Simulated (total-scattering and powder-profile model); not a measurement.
# Preferred orientation in the powder pattern of NaFeF₃

NaFeF₃, orthorhombic, space group Pnma (No. 62), with a = 5.675 Å, b = 7.757 Å and c = 5.400 Å (computed by DFT). The lines were simulated for Cu Kα₁ and Kα₂ radiation, once for crystallites that point in all directions alike and once for a sample with a preferred orientation. Lines that stand closer than their width are drawn as one, and each pattern is scaled to its own strongest.

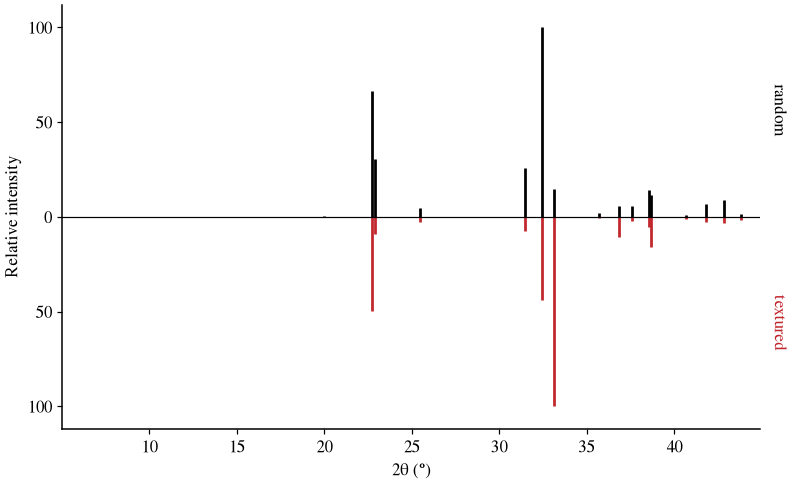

(002) at 33.2° changes most, from 15 % to 100 % of the strongest peak. The texture follows the March–Dollase function with parameter 0.5, under 1: crystallites lie mostly with (001) planes parallel to the sample's surface, as plates do, and reflections of planes near to them gain. All lines stay in place. Only the intensities mislead, for instance when they are used to find atomic positions or phase fractions.
